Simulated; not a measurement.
# CH₇BSi₂: a spread of methods and bases

Aim: run CH₇BSi₂ under a spread of inputs, and see what each costs and gives.

Method: the settings change from run to run; program: unnamed code, Gaussian basis.

**1. The molecule**

The geometry comes from an earlier relaxation with PBE0-D4 in a triple-zeta def2 set; it is a stationary point, not always the lowest conformer.

SMILES `B1[SiH2]C[SiH2]1`, 11 atoms, charge 0, spin multiplicity 1.

Atoms are counted from 1 here; the program's logs count them from 0.

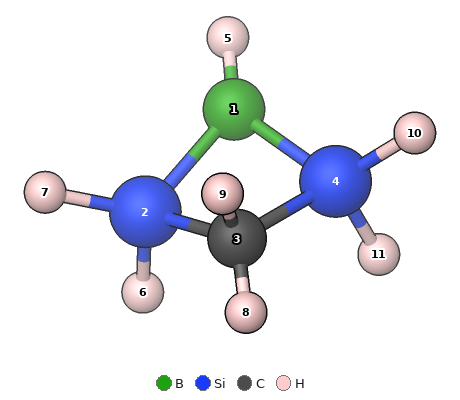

The structure; boron green, silicon blue, carbon dark grey, hydrogen pink; atoms are numbered from 1 in the order of the file.

**2. rPW86-PBE/def2-TZVP**

Options: atoms shaken by 0.15 Å, relativity set to scalar.

The input, in.yaml:

```yaml
crystal:
  periodic: [false, false, false]
  atoms:
    - {symbol: B, position_ang: [-0.782387, 1.116045, -1.214228]}
    - {symbol: Si, position_ang: [-0.049938, 0.965801, 0.709308]}
    - {symbol: C, position_ang: [0.607214, -0.558853, 0.578251]}
    - {symbol: Si, position_ang: [-0.239925, -1.031363, -0.999940]}
    - {symbol: H, position_ang: [-0.637136, 1.584569, -2.106828]}
    - {symbol: H, position_ang: [-1.635800, 1.135764, 1.567787]}
    - {symbol: H, position_ang: [1.088679, 1.915216, 1.346466]}
    - {symbol: H, position_ang: [0.724865, -1.199917, 1.830811]}
    - {symbol: H, position_ang: [1.694993, -0.843153, 0.238428]}
    - {symbol: H, position_ang: [0.547893, -2.260209, -1.766114]}
    - {symbol: H, position_ang: [-1.280760, -1.341627, -0.642933]}
basis:
  gaussian: {orbitals: def2-TZVP}
hamiltonian: {xc: {name: rPW86-PBE}, pseudopotentials: {relativity: scalar}}
output: {forces: true}
```

The run is started by

```console
$ dft run in.yaml --threads 2 --pin off --events-out ev --progress --plain --max-ram 4352MiB
```

What it wrote (excerpt; [...] marks lines left out):

```text
Functional definition: rPW86-PBE
  name "rPW86-PBE"
  cite "Murray, Lee & Langreth, J. Chem. Theory Comput. 5, 2754 (2009) doi:10.1021/ct900365q"
  cite "Perdew, Burke & Ernzerhof, Phys. Rev. Lett. 77, 3865 (1996) doi:10.1103/PhysRevLett.77.3865"
  parent pbe
[...]
1161 factors; their error is unknown
[...]
mean field -17627.26427048 eV, -647.7900137513 hartree, gradient 1.0e-5 eV, S^2 0.000000; 0 other end points of the search recorded, 0 dependent functions left out
[...]
reference -17627.26440406 eV, -647.7900186603 hartree; 23, 23 occupied and 155, 155 virtual orbitals, 1161 factors
Total energy: -17627.26440406 eV, -647.7900186603 hartree
Relativity: scalar
Atom 0 at    -0.782387     1.116045    -1.214228 Å, force     2.218374    -4.555112     5.585425 eV/Å
Atom 1 at    -0.049938     0.965801     0.709308 Å, force    -3.145427     6.531840     1.653261 eV/Å
Atom 2 at     0.607214    -0.558853     0.578251 Å, force     4.982101    -7.327926     3.007703 eV/Å
Atom 3 at    -0.239925    -1.031363    -0.999940 Å, force    10.879683     2.699739    -4.908754 eV/Å
Atom 4 at    -0.637136     1.584569    -2.106828 Å, force    -0.139895     3.497285    -5.514773 eV/Å
Atom 5 at    -1.635800     1.135764     1.567787 Å, force     2.358904    -0.454587    -0.807006 eV/Å
Atom 6 at     1.088679     1.915216     1.346466 Å, force    -1.377110    -0.240240    -0.518211 eV/Å
Atom 7 at     0.724865    -1.199917     1.830811 Å, force    -0.854736     1.362159    -3.599562 eV/Å
Atom 8 at     1.694993    -0.843153     0.238428 Å, force    -1.396381     1.484976     0.796919 eV/Å
Atom 9 at     0.547893    -2.260209    -1.766114 Å, force    -0.916713     1.479568     0.543982 eV/Å
Atom 10 at    -1.280760    -1.341627    -0.642933 Å, force   -12.608801    -4.477702     3.761015 eV/Å
Dipole moment:     0.069380    -0.077178    -0.154137 e Å
```

Wall time 8 s (2 threads of Arm Neoverse V2, shared host).

Largest force 13.899 eV/Å, dipole 0.89 D.

**3. PBE/x2c-TZVPPall**

Options: multiplicity 3, a point charge of 2.00 e beside it, D3(BJ) with three-body dispersion, high accuracy.

The input, in.yaml:

```yaml
crystal:
  periodic: [false, false, false]
  atoms:
    - {symbol: B, position_ang: [-0.399721, 0.934219, -1.226910]}
    - {symbol: Si, position_ang: [-0.003529, 1.131185, 0.752324]}
    - {symbol: C, position_ang: [0.690191, -0.638452, 0.762129]}
    - {symbol: Si, position_ang: [-0.266804, -1.049903, -0.827839]}
    - {symbol: H, position_ang: [-0.529944, 1.638201, -2.177142]}
    - {symbol: H, position_ang: [-1.310010, 1.167405, 1.476525]}
    - {symbol: H, position_ang: [0.869163, 2.203029, 1.313019]}
    - {symbol: H, position_ang: [0.529946, -1.257806, 1.643918]}
    - {symbol: H, position_ang: [1.763522, -0.611880, 0.546243]}
    - {symbol: H, position_ang: [0.358829, -2.034077, -1.757798]}
    - {symbol: H, position_ang: [-1.636141, -1.538922, -0.483869]}
basis:
  gaussian: {orbitals: x2c-TZVPPall, point_charges: [{charge: 2.00, position_ang: [5.170, 0.910, -0.843]}]}
magnetization: {spin_polarized: true, initial_magnetization: 2}
hamiltonian: {xc: {name: PBE}, dispersion: d3bjatm}
accuracy: high
output: {forces: true}
```

The command is unchanged.

What it wrote (excerpt; [...] marks lines left out):

```text
Functional definition: PBE
  name "PBE"
  cite "Perdew, Burke & Ernzerhof, Phys. Rev. Lett. 77, 3865 (1996) doi:10.1103/PhysRevLett.77.3865"
  parent pbe
[...]
4255 factors; integrals over basis functions are off by at most 2.0e-8 eV
[...]
mean field -17603.34416667 eV, -646.9109661498 hartree, gradient 2.9e-8 eV, S^2 2.006185; 2 other end points of the search recorded, 0 dependent functions left out
[...]
reference -17603.34417148 eV, -646.9109663265 hartree; 24, 22 occupied and 220, 222 virtual orbitals, 4255 factors
Total energy: -17603.60798053 eV, -646.9206611305 hartree
Relativity: scalar
Atom 0 at    -0.399721     0.934219    -1.226910 Å, force     0.295793     1.042050    -1.314545 eV/Å
Atom 1 at    -0.003529     1.131185     0.752324 Å, force    -0.517376    -1.310466     0.106730 eV/Å
Atom 2 at     0.690191    -0.638452     0.762129 Å, force     0.020467    -0.204865     0.426645 eV/Å
Atom 3 at    -0.266804    -1.049903    -0.827839 Å, force    -0.190264     0.120027     1.198904 eV/Å
Atom 4 at    -0.529944     1.638201    -2.177142 Å, force    -0.152839     0.018782    -0.018761 eV/Å
Atom 5 at    -1.310010     1.167405     1.476525 Å, force    -0.009961     0.079524     0.046803 eV/Å
Atom 6 at     0.869163     2.203029     1.313019 Å, force     0.285499     0.267689    -0.270038 eV/Å
Atom 7 at     0.529946    -1.257806     1.643918 Å, force     0.005911    -0.166924     0.227830 eV/Å
Atom 8 at     1.763522    -0.611880     0.546243 Å, force     0.355896    -0.053151    -0.062501 eV/Å
Atom 9 at     0.358829    -2.034077    -1.757798 Å, force     0.229618     0.205175    -0.328769 eV/Å
Atom 10 at    -1.636141    -1.538922    -0.483869 Å, force    -0.051865     0.007349    -0.018404 eV/Å
Dipole moment:    -0.559794    -0.279261     0.251862 e Å
```

It took 41 s on 2 threads of Arm Neoverse V2, shared host; peak memory 1.7 GiB.

Largest force 1.703 eV/Å, dipole 3.24 D, ⟨S²⟩ 2.006.

**4. wB97X-V/def2-mTZVPP**

Changes to in.yaml since step 3:

```diff
@@ -15,6 +15,4 @@
 basis:
-  gaussian: {orbitals: x2c-TZVPPall, point_charges: [{charge: 2.00, position_ang: [5.170, 0.910, -0.843]}]}
-magnetization: {spin_polarized: true, initial_magnetization: 2}
-hamiltonian: {xc: {name: PBE}, dispersion: d3bjatm}
-accuracy: high
+  gaussian: {orbitals: def2-mTZVPP}
+hamiltonian: {xc: {name: wB97X-V}}
 output: {forces: true}
```

The command is unchanged.

What it wrote (excerpt; [...] marks lines left out):

```text
Functional definition: wB97X-V
  name "wB97X-V"
  cite "Mardirossian & Head-Gordon, Phys. Chem. Chem. Phys. 16, 9904 (2014) doi:10.1039/C3CP54374A"
  cite "Becke, J. Chem. Phys. 107, 8554 (1997) doi:10.1063/1.475007"
  cite "Vydrov & Van Voorhis, J. Chem. Phys. 133, 244103 (2010) doi:10.1063/1.3521275"
[...]
      + integral(e_c_pw_opposite_spin*poly(b97_u_opposite, cos0, cos1)) + vv10(b, c)
1197 factors; integrals over basis functions are off by at most 7.8e-4 eV
369 factors; integrals over basis functions are off by at most 5.9e-6 eV
[...]
mean field -17578.91085398 eV, -646.0130584699 hartree, gradient 2.9e-5 eV, S^2 0.000000; 0 other end points of the search recorded, 0 dependent functions left out
[...]
reference -17578.91085146 eV, -646.0130583776 hartree; 23, 23 occupied and 104, 104 virtual orbitals, 1197 factors
Total energy: -17578.91085146 eV, -646.0130583776 hartree
[...]
Atom 1 at    -0.003529     1.131185     0.752324 Å, force    -0.052352     0.241853     0.232393 eV/Å
Atom 2 at     0.690191    -0.638452     0.762129 Å, force     0.012317     0.005036    -0.009274 eV/Å
Atom 3 at    -0.266804    -1.049903    -0.827839 Å, force    -0.114776    -0.282604    -0.148185 eV/Å
Atom 4 at    -0.529944     1.638201    -2.177142 Å, force    -0.012811     0.010156    -0.011703 eV/Å
Atom 5 at    -1.310010     1.167405     1.476525 Å, force     0.051554    -0.004981    -0.027227 eV/Å
Atom 6 at     0.869163     2.203029     1.313019 Å, force    -0.027602    -0.049668    -0.041722 eV/Å
Atom 7 at     0.529946    -1.257806     1.643918 Å, force    -0.012587    -0.041236     0.058805 eV/Å
Atom 8 at     1.763522    -0.611880     0.546243 Å, force     0.086635    -0.007601    -0.003591 eV/Å
Atom 9 at     0.358829    -2.034077    -1.757798 Å, force    -0.014851     0.058246     0.036708 eV/Å
Atom 10 at    -1.636141    -1.538922    -0.483869 Å, force     0.054294     0.019294    -0.009572 eV/Å
Dipole moment:     0.096739    -0.012069     0.000584 e Å
```

It took 9.5 s on 2 threads of Arm Neoverse V2, shared host.

Largest force 0.339 eV/Å, dipole 0.47 D.

**5. PBE/def2-SVPD**

Options: atoms shaken by 0.03 Å, a point charge of 2.00 e beside it, D3(BJ) dispersion.

The input, in.yaml:

```yaml
crystal:
  periodic: [false, false, false]
  atoms:
    - {symbol: B, position_ang: [-0.381064, 0.928246, -1.215391]}
    - {symbol: Si, position_ang: [-0.064677, 1.184376, 0.767248]}
    - {symbol: C, position_ang: [0.685613, -0.629306, 0.745384]}
    - {symbol: Si, position_ang: [-0.314777, -1.000932, -0.854281]}
    - {symbol: H, position_ang: [-0.533809, 1.631968, -2.206962]}
    - {symbol: H, position_ang: [-1.344121, 1.176937, 1.487851]}
    - {symbol: H, position_ang: [0.853010, 2.196559, 1.345896]}
    - {symbol: H, position_ang: [0.570399, -1.251821, 1.638748]}
    - {symbol: H, position_ang: [1.766025, -0.596872, 0.546303]}
    - {symbol: H, position_ang: [0.318282, -2.049519, -1.745831]}
    - {symbol: H, position_ang: [-1.595385, -1.537358, -0.445704]}
basis:
  gaussian: {orbitals: def2-SVPD, point_charges: [{charge: 2.00, position_ang: [5.068, 0.765, 0.301]}]}
hamiltonian: {xc: {name: PBE}, dispersion: d3bj}
```

Launched as before.

What it wrote:

```text
Functional definition: PBE
  name "PBE"
  cite "Perdew, Burke & Ernzerhof, Phys. Rev. Lett. 77, 3865 (1996) doi:10.1103/PhysRevLett.77.3865"
  parent pbe
  parameter kappa = 0.804
  parameter beta = 0.06672455060314922
  exchange = pbe_x(kappa = kappa, mu = beta*pi^2/3)
  correlation = pbe_c(beta = beta)
1232 factors; their error is unknown
mean field evaluation 1: about -17554.9879 eV, gradient 5.7e1 eV
mean field evaluation 2: about -17523.8531 eV, gradient 1.0e2 eV
mean field evaluation 4: about -17563.6428 eV, gradient 8.0e0 eV
mean field evaluation 8: about -17563.8879 eV, gradient 1.6e-1 eV
mean field evaluation 16: about -17563.8539 eV, gradient 2.8e-4 eV
mean field -17563.85392791 eV, -645.4597266429 hartree, gradient 6.5e-5 eV, S^2 0.000000; 0 other end points of the search recorded, 0 dependent functions left out
reference -17563.85398064 eV, -645.4597285808 hartree; 23, 23 occupied and 121, 121 virtual orbitals, 1232 factors
Total energy: -17564.11783252 eV, -645.4694249586 hartree
```

It took 2.2 s on 2 threads of Arm Neoverse V2, shared host.

**6. wB97X-V/cc-pVTZ-DK**

Set apart from the defaults: density fitting with def2-universal-jkfit, high accuracy.

The input, in.yaml:

```yaml
crystal:
  periodic: [false, false, false]
  atoms:
    - {symbol: B, position_ang: [-0.399721, 0.934219, -1.226910]}
    - {symbol: Si, position_ang: [-0.003529, 1.131185, 0.752324]}
    - {symbol: C, position_ang: [0.690191, -0.638452, 0.762129]}
    - {symbol: Si, position_ang: [-0.266804, -1.049903, -0.827839]}
    - {symbol: H, position_ang: [-0.529944, 1.638201, -2.177142]}
    - {symbol: H, position_ang: [-1.310010, 1.167405, 1.476525]}
    - {symbol: H, position_ang: [0.869163, 2.203029, 1.313019]}
    - {symbol: H, position_ang: [0.529946, -1.257806, 1.643918]}
    - {symbol: H, position_ang: [1.763522, -0.611880, 0.546243]}
    - {symbol: H, position_ang: [0.358829, -2.034077, -1.757798]}
    - {symbol: H, position_ang: [-1.636141, -1.538922, -0.483869]}
basis:
  gaussian: {orbitals: cc-pVTZ-DK, fitting: {mean_field: def2-universal-jkfit}}
hamiltonian: {xc: {name: wB97X-V}}
accuracy: high
output: {forces: true}
```

The command is unchanged.

What it wrote (excerpt; [...] marks lines left out):

```text
Functional definition: wB97X-V
  name "wB97X-V"
  cite "Mardirossian & Head-Gordon, Phys. Chem. Chem. Phys. 16, 9904 (2014) doi:10.1039/C3CP54374A"
  cite "Becke, J. Chem. Phys. 107, 8554 (1997) doi:10.1063/1.475007"
  cite "Vydrov & Van Voorhis, J. Chem. Phys. 133, 244103 (2010) doi:10.1063/1.3521275"
[...]
      + integral(e_c_pw_opposite_spin*poly(b97_u_opposite, cos0, cos1)) + vv10(b, c)
532 factors; integrals over basis functions are off by at most 1.1e0 eV
532 factors; integrals over basis functions are off by at most 1.4e-6 eV
[...]
mean field -17613.02800834 eV, -647.2668407674 hartree, gradient 4.1e-8 eV, S^2 0.000000; 0 other end points of the search recorded, 0 dependent functions left out
[...]
reference -17613.02800812 eV, -647.2668407592 hartree; 23, 23 occupied and 203, 203 virtual orbitals, 532 factors
Total energy: -17613.02800812 eV, -647.2668407592 hartree
[...]
Atom 1 at    -0.003529     1.131185     0.752324 Å, force    -0.032284     0.191737     0.175592 eV/Å
Atom 2 at     0.690191    -0.638452     0.762129 Å, force     0.068717    -0.051325     0.059119 eV/Å
Atom 3 at    -0.266804    -1.049903    -0.827839 Å, force    -0.080839    -0.217239    -0.121310 eV/Å
Atom 4 at    -0.529944     1.638201    -2.177142 Å, force    -0.008513    -0.006795     0.010982 eV/Å
Atom 5 at    -1.310010     1.167405     1.476525 Å, force     0.009931    -0.002375     0.001133 eV/Å
Atom 6 at     0.869163     2.203029     1.313019 Å, force    -0.002993    -0.016537    -0.017752 eV/Å
Atom 7 at     0.529946    -1.257806     1.643918 Å, force     0.001539     0.001253    -0.002195 eV/Å
Atom 8 at     1.763522    -0.611880     0.546243 Å, force     0.012201    -0.002518     0.001801 eV/Å
Atom 9 at     0.358829    -2.034077    -1.757798 Å, force     0.001416     0.021937     0.010325 eV/Å
Atom 10 at    -1.636141    -1.538922    -0.483869 Å, force     0.009847    -0.001719     0.001701 eV/Å
Dipole moment:     0.102444    -0.009041    -0.004530 e Å
```

Wall time 46 s (2 threads of Arm Neoverse V2, shared host); peak memory 0.74 GiB.

Largest force 0.262 eV/Å, dipole 0.49 D.

[end of part 1 of 2]
